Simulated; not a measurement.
# Formation energy and levels of the self-interstitial O_i (4-fold void) in In2O3 (R-3c)

Charge states of O_i (4-fold void) in In2O3 (R-3c), set against the band edges. Model: a cell of 80 host atoms with 1 O put in.

Calculated with an electronic-structure code; place-levels on r2SCAN runs: charge-transition levels and formation energies with image-charge correction and potential alignment at the atomic sites; PAW set soft_1.

The experiments to compare with:

For In2O3, rhombohedral (corundum-type), from the matched diffraction card and hexagonal indexing (hydrothermally grown microspheres, annealed at 400 C), “Fabrication and performance enhancement of an In2O3/BiVO4 heterojunction for N-butanol gas sensing applications” (2024, pmc:11650617) gives, by UV-visible absorption, Tauc-type extrapolation: band gap (optical gap from linear extrapolation of the absorption edge) 3.08 eV [Tauc-type extrapolation of powder absorption edge; transition type (direct or indirect) …].

## (1) Set-up

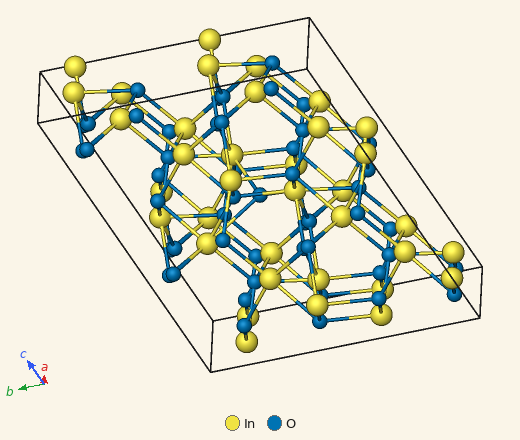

Start, viewed from a free direction; indium yellow, oxygen blue. Some periodic images of atoms are drawn too.

The cell holds 81 atoms: 32 In and 49 O. Cell: a = 11.607 Å, b = 11.607 Å, c = 11.607 Å, α = 56.7°, β = 56.7°, γ = 56.7°. It derives from In2O3 (space group R-3c). Nearest the centre at fractional (0.233, 0.310, 0.176): O81 at 0.00 Å, O9 at 1.93 Å, O5 at 1.93 Å, O6 at 1.93 Å, In3 at 1.93 Å, In1 at 2.49 Å, In24 at 2.53 Å, In12 at 2.69 Å.

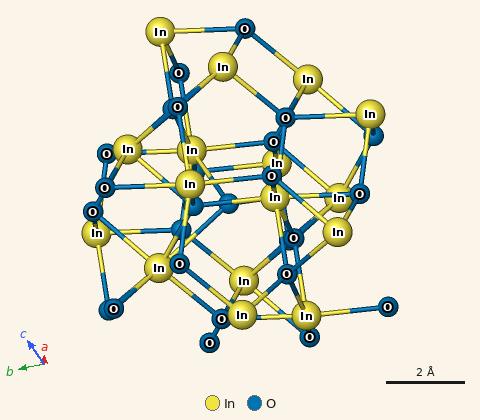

The atoms within 5 Å of the centre.

The host's dielectric constants go in as inputs: (5.22, 5.22, 4.98) for the electrons alone, (12.14, 12.14, 15.15) with the ions, computed on the host (DFPT, PBEsol, on the r2SCAN cell), and a cell off the functional's own equilibrium shifts the ionic part.

The cell's shortest repeat is 11.0 Å.

## (2) The runs of each charge state

A transition level is the Fermi level at which two charge states cost the same, so each charge needs its own total energy, at its own relaxed structure.

Each atom starts 0.05 Å or so off its site in a random direction. Forces are taken at one point at (¼, ¼, ¼). The cell holds 2 electrons more than the neutral one, with a uniform background that keeps it neutral on the whole.

The sampling was tested on the host first: at the k-points planned (1x1x1 shifted 0.25 0.25 0.25) its energy lies 0.006 eV an atom from the dense-mesh value, under the bound of 0.02 eV set for this test; that bounds the host's error, not the defect's.

One of the inputs; charge, spin and start change from state to state.

Contents of qm2.relax/input.yaml:

```yaml
crystal:
  lattice:
    - [5.50869548, 3.18044685, 9.70899349]
    - [-5.50869548, 3.18044685, 9.70899349]
    - [0.0, -6.36089361, 9.70899352]
  atoms:
    - { symbol: In, position: [0.32146711, 0.32146711, 0.32146711] }
    - { symbol: In, position: [0.42853289, 0.42853289, 0.42853289] }
    - { symbol: In, position: [0.17853289, 0.17853289, 0.17853289] }
[... 1 atom line left out ...]
    - { symbol: O, position: [0.02329444, 0.375, 0.22670556] }
    - { symbol: O, position: [0.375, 0.22670556, 0.02329444] }
    - { symbol: O, position: [0.22670556, 0.02329444, 0.375] }
    - { symbol: O, position: [0.47670556, 0.125, 0.27329444] }
    - { symbol: O, position: [0.27329444, 0.47670556, 0.125] }
    - { symbol: O, position: [0.125, 0.27329444, 0.47670556] }
    - { symbol: In, position: [0.32146711, 0.32146711, 0.82146711] }
    - { symbol: In, position: [0.42853289, 0.42853289, 0.92853289] }
[... 1 atom line left out ...]
    - { symbol: In, position: [0.07146711, 0.07146711, 0.57146711] }
[... 5 atom lines left out ...]
    - { symbol: O, position: [0.125, 0.27329444, 0.97670556] }
[... 1 atom line left out ...]
    - { symbol: In, position: [0.42853289, 0.92853289, 0.42853289] }
[... 1 atom line left out ...]
    - { symbol: In, position: [0.07146711, 0.57146711, 0.07146711] }
[... 12 atom lines left out ...]
    - { symbol: O, position: [0.22670556, 0.52329444, 0.875] }
[... 4 atom lines left out ...]
    - { symbol: In, position: [0.92853289, 0.42853289, 0.42853289] }
[... 1 atom line left out ...]
    - { symbol: In, position: [0.57146711, 0.07146711, 0.07146711] }
[... 15 atom lines left out ...]
    - { symbol: O, position: [0.625, 0.27329444, 0.97670556] }
[... 7 atom lines left out ...]
    - { symbol: O, position: [0.97670556, 0.625, 0.27329444] }
[... 12 atom lines left out ...]
    - { symbol: O, position: [0.232823, 0.310221, 0.176441] }
  host:
    repeats: [2, 2, 2]
    atoms:
      - { symbol: In, position: [0.64293421, 0.64293421, 0.64293421] }
      - { symbol: In, position: [0.85706579, 0.85706579, 0.85706579] }
      # ... 8 more atoms of the perfect host
total_charge: -2
basis:
  ecutwfc: 500
  xc_grid: 2
hamiltonian:
  xc: r2scan
  pseudopotentials: { kind: paw, paw: { folder: soft_1 } }
kpoints:
  mp_grid: { grid: [1, 1, 1], shift: [0.25, 0.25, 0.25] }
scf:
  occupations: { method: fixed }
  max_iter: 100
output:
  forces: true
  charged_corrections:
    epsilon: [5.22, 5.22, 4.98]
    static_epsilon: [12.14, 12.14, 15.15]
    defect_position: [0.232823, 0.310221, 0.176441]
relax:
  f_tol: 0.02
  max_steps: 80
  random_displacement: { amplitude: 0.05, seed: 6131 }
checkpoint:
  write: "../qm2.relax.run"
  compress: false
  write_wavefunctions: true
  write_every: 100000
```

On the command line:

```bash
$ dft run input.yaml --threads 10 --pin off --max-ram 37683MiB --backend cuda --events-out ev --progress --plain --runs-dir out
```

Defect states can disperse in a cell of this size, so the energy is taken again at a 2×2×2 shifted mesh, on the relaxed structure.

The run of this state that the levels use, under r2SCAN:

Contents of qm2.point/input.yaml:

```yaml
crystal:
  checkpoint: "../qm2.relax.run"
  host: checkpoint
total_charge: -2
basis:
  ecutwfc: 500
  xc_grid: 2
hamiltonian:
  xc: r2scan
  pseudopotentials: { kind: paw, paw: { folder: soft_1 } }
kpoints:
  mp_grid: { grid: [2, 2, 2], shift: [0.5, 0.5, 0.5] }
scf:
  occupations: { method: fermi_dirac, width: 0.01 }
  max_iter: 100
output:
  forces: true
  eigenvalues: true
  charged_corrections:
    epsilon: [5.22, 5.22, 4.98]
    static_epsilon: [12.14, 12.14, 15.15]
    defect_position: [0.232823, 0.310221, 0.176441]
  eigenstates: { localisation: true }
  populations: true
checkpoint:
  read: "../qm2.relax.run"
  write: "../qm2.point.run"
  compress: false
  write_wavefunctions: false
  write_every: 100000
```

Relaxations under r2SCAN at one point at (¼, ¼, ¼); times on 1 × NVIDIA H100 80GB HBM3 with 10 threads of AMD EPYC 7R13 (Zen 3), shared host:

```csv
charge,moment (μB),occupations,outcome,steps,largest displacement against the far atoms (Å),time
−2,0,fixed,converged,15,1.31,20 s
−2,2,fixed,converged,19,1.10,33 s
−1,1,fixed,converged,15,1.10,29 s
0,0,fixed,converged,12,1.39,16 s
0,2,fixed,converged,11,0.65,23 s
+1,1,fixed,converged,12,1.24,27 s
```

Single points under r2SCAN at a 2×2×2 shifted mesh; times on 1 × NVIDIA H100 80GB HBM3 with 10 threads of AMD EPYC 7R13 (Zen 3), shared host:

```csv
charge,moment (μB),occupations,outcome,time
−2,0,fermi-dirac,converged,7.8 s
−2,2,fermi-dirac,converged,18 s
−1,1,fermi-dirac,converged,17 s
0,0,fermi-dirac,converged,7.6 s
0,2,fermi-dirac,converged,19 s
+1,1,fermi-dirac,converged,18 s
```

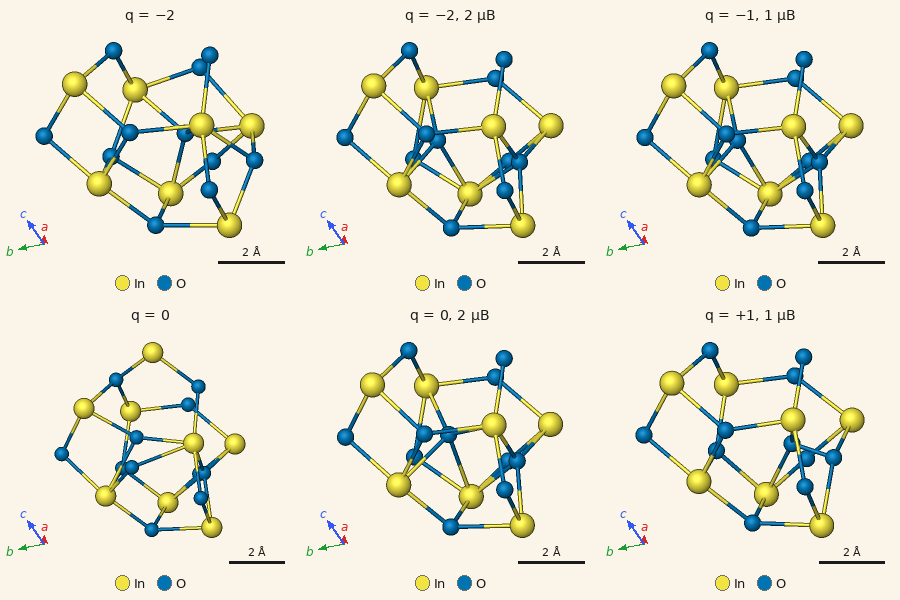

The structures near the centre after relaxation with r2SCAN, by charge.

Distances (Å) from O81 to the nearest atoms after relaxation with r2SCAN:

```csv
charge,moment (μB),1.,2.,3.,4.,5.,6.
−2,0,In 2.16,In 2.17,In 2.22,In 2.26,O 2.47,O 2.49
−2,2,O 2.13,In 2.15,In 2.16,In 2.29,O 2.45,In 2.61
−1,1,O 2.13,In 2.15,In 2.16,In 2.29,O 2.45,In 2.61
0,0,O 1.51,In 2.14,In 2.21,In 2.49,O 2.54,O 2.78
0,2,O 2.10,O 2.26,In 2.28,In 2.28,O 2.31,In 2.37
+1,1,O 1.37,In 2.20,In 2.37,O 2.58,In 2.59,O 2.77
```

## (3) Placing the levels, r2SCAN

A charged cell interacts with its images and the background, and its potential has another zero than the host's. place-levels removes the first by a point-charge model, screened by the static dielectric constant since the ions have relaxed around the charge, and the second by comparing potentials at atoms far from the defect.

The host is a run of the defect-free crystal in the same cutoffs, grids and k-points, so that basis and sampling errors cancel in part in the differences. The host is run in a cell of 10 atoms on a matching mesh. Its band edges are searched through the zone by a band path, so the gap is smaller than, or equal to, that on the mesh. Chemical potentials are energies per atom of O (O2 molecule), run with the same functional and cutoff.

Contents of levels.point.yaml:

```yaml
host:
  run: host.point.run
states: [qm2.point.run, qm2_M2.point.run, qm1_M1.point.run, q0.point.run, q0_M2.point.run, qp1_M1.point.run]
geometry_from:
  qm2.point.run: qm2.relax.run
  qm2_M2.point.run: qm2_M2.relax.run
  qm1_M1.point.run: qm1_M1.relax.run
  q0.point.run: q0.relax.run
  q0_M2.point.run: q0_M2.relax.run
  qp1_M1.point.run: qp1_M1.relax.run
  host.point.run: host.relax.run
chemical_potentials:
  O:
    energy: -565.989614
    dataset: <sha256 of the dataset>
epsilon: [5.22, 5.22, 4.98]
static_epsilon: [12.14, 12.14, 15.15]
vertical:
  - { from: qm2.point.run, to: qm2.point_neutral.run }
  - { from: qm2_M2.point.run, to: qm2_M2.point_neutral.run }
  - { from: qm1_M1.point.run, to: qm1_M1.point_neutral.run }
  - { from: qp1_M1.point.run, to: qp1_M1.point_neutral.run }
```

On the command line:

```bash
$ dft place-levels levels.point.yaml -- --threads 10 --pin off --max-ram 37683MiB
```

Numbers of over 12 decimals in the logs are rounded to 6 here.

Output:

```text
[... repeated set-up lines and file paths are left out, and long positions are rounded to six places ...]
(+1/0) 0.402 eV above the valence edge, 1.399 eV under the conduction edge
(0/-1) 2.298 eV above the valence edge, in the conduction band; not on the lower envelope
(-1/-2) 1.867 eV above the valence edge, in the conduction band; not on the lower envelope
(0/-2) 2.083 eV above the valence edge, in the conduction band: charges between them are lowest nowhere
formation energy of charge +1: +1.432 eV with the Fermi level at the valence edge
formation energy of charge 0: +1.834 eV with the Fermi level at the valence edge
formation energy of charge -1: +4.132 eV with the Fermi level at the valence edge
formation energy of charge -2: +5.999 eV with the Fermi level at the valence edge
vertical -2 to 0: no energy, since no alignment is typed
  the change from vertical[0].from (qm2.point.run) to vertical[0].to (qm2.point_neutral.run): by its potential at epsilon [5.22, 5.22, 4.98] it stands at 0.373 0.142 0.110, with an rms radius of about 3.4 Å (1.8 2.1 2.1 Å across the planes of the cell's [...]
vertical -2 to 0: no energy, since no alignment is typed
  the change from vertical[1].from (qm2_M2.point.run) to vertical[1].to (qm2_M2.point_neutral.run): by its spins about the atoms it stands at 0.298 0.450 0.125, with an rms radius of about 3.2 Å (1.9 1.9 1.7 Å across the planes of the cell's vectors); [...]
vertical -1 to 0: no energy, since no alignment is typed
  the change from vertical[2].from (qm1_M1.point.run) to vertical[2].to (qm1_M1.point_neutral.run): by its potential at epsilon [5.22, 5.22, 4.98] it stands at 0.308 0.440 0.126, with an rms radius of about 2.3 Å (1.5 1.5 1.0 Å across the planes of the cell's [...]
vertical +1 to 0: no energy, since no alignment is typed
  the change from vertical[3].from (qp1_M1.point.run) to vertical[3].to (qp1_M1.point_neutral.run): by its potential at epsilon [5.22, 5.22, 4.98] it stands at 0.373 0.206 0.047, with an rms radius of about 0.7 Å (0.0 0.5 0.5 Å across the planes of the cell's [...]
  edges by r2scan, gap 1.801 eV; the host is sampled to repeats of 22.03 Å
  the defect's cells are sampled to repeats of 22.03 Å, like sampling
  charge +1: -207466.5511 eV with its correction of +0.248 eV, at epsilon [12.14, 12.14, 15.15], aligned at sites: +0.0903 eV, mean over 26 atomic sites at or beyond 5.51 Å from the defect at [0.2328, 0.3102, 0.1764], with +0.000000 for the charge's moments [...]
  charge 0: +0.000 eV for its dipole among its images, +0.000 omitted
  charge -1: -207446.8920 eV with its correction of +0.032 eV, at epsilon [12.14, 12.14, 15.15], aligned at sites: +0.1259 eV, mean over 26 atomic sites at or beyond 5.51 Å from the defect at [0.2328, 0.3102, 0.1764], with +0.008751 for the charge's moments [...]
  charge -2: -207436.5459 eV with its correction of +0.294 eV, at epsilon [12.14, 12.14, 15.15], aligned at sites: +0.1688 eV, mean over 26 atomic sites at or beyond 5.51 Å from the defect at [0.2328, 0.3102, 0.1764], with +0.000000 for the charge's moments [...]
  charge 0: states[4] (q0_M2.point.run) stands 1.328 eV higher, with a moment of 2.00 μB against 0.00
  charge -2: states[1] (qm2_M2.point.run) stands 1.468 eV higher, with a moment of 2.00 μB against 0.00
  of states[5] (qp1_M1.point.run): its displacements don't fall off away from the defect: farther atoms stand 0.026 Å off the host's places. [...]
  of states[3] (q0.point.run): its displacements don't fall off away from the defect: farther atoms stand 0.017 Å off the host's places. [...]
  of states[2] (qm1_M1.point.run): its alignment with the host at atomic sites is doubtful: the mean over the far sites moves by -0.0530 eV from their farther parts to their nearer, more than 0.05 eV. [...]
  of states[0] (qm2.point.run): it parts from the run at its places by a charge that spreads by about 2.1 Å along one vector (1.6 Å or more is wide), by its potential at epsilon [5.22, 5.22, 4.98], taken for that of held ions (one typed too small widens it), [...]
  of states[4] (q0_M2.point.run): the far atoms show a dipole or second moment of the defect's charge, for which the correction takes or leaves out 0.06 eV: further moments aren't read, and the relaxed atoms' own pattern can pass for one, so compare a larger [...]
  of states[1] (qm2_M2.point.run): it parts from the run at its places by a charge that spreads by about 1.9 Å along one vector (1.6 Å or more is wide), by the spins about the atoms, where the cell does not tell a trapped carrier from a band state. [...]
  of vertical[0].from (qm2.point.run): its displacements don't fall off away from the defect: farther atoms stand 0.048 Å off the host's places. [...]
  vertical[0].to (qm2.point_neutral.run): levels filled in part (TS 0.019 eV): its energy is of no whole electron's
  of vertical[0].to (qm2.point_neutral.run): its displacements don't fall off away from the defect: farther atoms stand 0.048 Å off the host's places. [...]
  of vertical[1].from (qm2_M2.point.run): its displacements don't fall off away from the defect: farther atoms stand 0.025 Å off the host's places. [...]
  of vertical[1].to (qm2_M2.point_neutral.run): its displacements don't fall off away from the defect: farther atoms stand 0.025 Å off the host's places. [...]
  of vertical[2].from (qm1_M1.point.run): its displacements don't fall off away from the defect: farther atoms stand 0.026 Å off the host's places. [...]
  of vertical[2].to (qm1_M1.point_neutral.run): its displacements don't fall off away from the defect: farther atoms stand 0.026 Å off the host's places. [...]
  of vertical[3].from (qp1_M1.point.run): its displacements don't fall off away from the defect: farther atoms stand 0.026 Å off the host's places. [...]
  of vertical[3].to (qp1_M1.point_neutral.run): its displacements don't fall off away from the defect: farther atoms stand 0.026 Å off the host's places. [...]
```

The job ended after 0.55 s (10 threads of AMD EPYC 7R13 (Zen 3), shared host).

Under r2SCAN the gap is 1.80 eV, (+1/0) 0.40, (0/−1) 2.30 (outside the gap), (−1/−2) 1.87 (outside the gap) eV.

Levels between the charges placed, in eV above the valence top:

```csv
,gap (eV),(+1/0),(0/−1),(−1/−2)
r2SCAN,1.80,0.40,2.30,1.87
```

Corrections by state:

```csv
charge,moment (μB),image terms and alignment (eV),band filling (eV),ε used,"over the lowest of its charge, as the program ranks them, band filling apart (eV)"
+1,1.0,0.248,-,"principal values (12.14, 12.14, 15.15)",0.000
0,0.0,0.000,-,-,0.000
−1,1.0,0.032,-,"principal values (12.14, 12.14, 15.15)",0.000
−2,0.0,0.294,-,"principal values (12.14, 12.14, 15.15)",0.000
0,2.0,0.000,-,-,1.328
−2,2.0,0.250,-,"principal values (12.14, 12.14, 15.15)",1.468
```

The charged structures listed were also run neutral, and place-levels reads from each pair, by the potential or the spins, how wide the charge is by which they differ; that can be the carrier of either run.

```csv
charge,rms radius (Å),spread where it is widest against the cell (Å),wide from (Å),reading
+1,0.7,0.49,1.57,narrow
−1,2.3,1.50,1.57,narrow
−2,3.4,2.08,1.57,wide
```

The neutral runs of these pairs need not share the spin of the lowest neutral state, and very wide values only mean spread over the cell.

From the program's caveats on the states, each cut to its opening words:

- charge +1 (1 μB), −1 (1 μB): its displacements don't fall off away from the defect: farther atoms stand 0.026 Å off the host's places
- charge +1 (1 μB), −1 (1 μB), 0 (2 μB), −2 (2 μB): flagged: stability check not made
- charge 0, 0 (2 μB): its displacements don't fall off away from the defect: farther atoms stand 0.017 Å off the host's places
- charge −1 (1 μB): its alignment with the host at atomic sites is doubtful: the mean over the far sites moves by -0.0530 eV from their farther parts to their nearer, more than [...]
- charge −1 (1 μB): the far atoms show a dipole or second moment of the defect's charge, for which the correction takes or leaves out 0.141 eV: further moments aren't read, and [...]
- charge −2: it parts from the run at its places by a charge that spreads by about 2.1 Å along one vector (1.6 Å or more is wide), by its potential at epsilon [5.22, 5.22, [...]
- charge −2: its alignment with the host at atomic sites is doubtful: the mean over the far sites moves by -0.0575 eV from their farther parts to their nearer, more than [...]
- charge −2: its displacements don't fall off away from the defect: farther atoms stand 0.048 Å off the host's places
- charge 0 (2 μB): the far atoms show a dipole or second moment of the defect's charge, for which the correction takes or leaves out 0.06 eV: further moments aren't read, and the [...]
- charge −2 (2 μB): it parts from the run at its places by a charge that spreads by about 1.9 Å along one vector (1.6 Å or more is wide), by the spins about the atoms, where the [...]
- charge −2 (2 μB): its alignment with the host at atomic sites is doubtful: the mean over the far sites moves by -0.0569 eV from their farther parts to their nearer, more than [...]
- charge −2 (2 μB): the far atoms show a dipole or second moment of the defect's charge, for which the correction takes or leaves out 0.131 eV: further moments aren't read, and [...]
- charge −2 (2 μB): its displacements don't fall off away from the defect: farther atoms stand 0.025 Å off the host's places
- charge −2 (2 μB): its moments are held at its close (magnetization.spin_locking), by a field of 0.508 eV a Bohr magneton, and its energy and levels are of the state that this [...]

The host's formation energy from the elements is -1.822 eV per atom; it sets how far the chemical potentials can move.

Limit set by the element alone; other compounds of these elements are not counted. Chemical potentials from the elements' reference states: In 0.00 eV, O -3.04 eV. Formation energies (In-rich), with the Fermi level at the valence top and at the conduction bottom (gap 1.80 eV):

```csv
charge,at valence top (eV),at conduction bottom (eV),correction included (eV)
+1,4.47,6.27,0.25
0,4.87,4.87,0.00
−1,7.17,5.37,0.03
−2,9.04,5.43,0.29
```

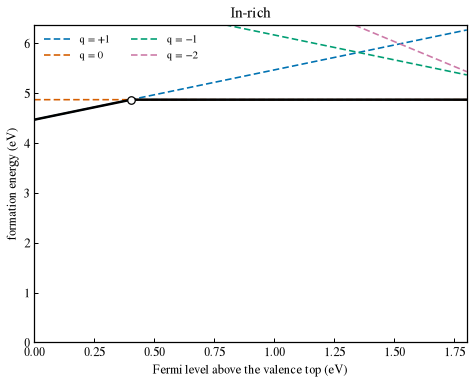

Formation energy against Fermi level; the thick line follows the lowest charge state and circles mark the transition levels.

Limit set by the element alone; other compounds of these elements are not counted. Chemical potentials from the elements' reference states: O 0.00 eV, In -4.56 eV. Formation energy by charge state (O-rich; gap 1.80 eV):

```csv
charge,at valence top (eV),at conduction bottom (eV),correction included (eV)
+1,1.43,3.23,0.25
0,1.83,1.83,0.00
−1,4.13,2.33,0.03
−2,6.00,2.40,0.29
```

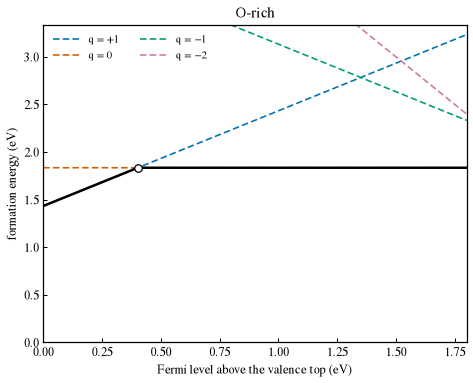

Formation energy against Fermi level; the thick line follows the lowest charge state and circles mark the transition levels.

[end of part 1 of 2]

[Logs are printed without paths, hosts, clocks, repeated set-up lines and the standing remarks that a program may print on its own settings, such as how far it seeks lower states.]

[Hosts, paths, dates, database ids (printed as entryN), source tags and the programs' standing remarks are cut or masked in the printed files.]

[Where a table of states has a column of steps, it counts the stored structures, which are thinned; the runs took as many ionic steps or more.]

[A defect's name tells the site on which it was built; relaxed atoms can leave that site.]

[For some hosts the program warned that the k-mesh of the response run may be too coarse for force constants and the static dielectric constant; such warnings are not shown here.]
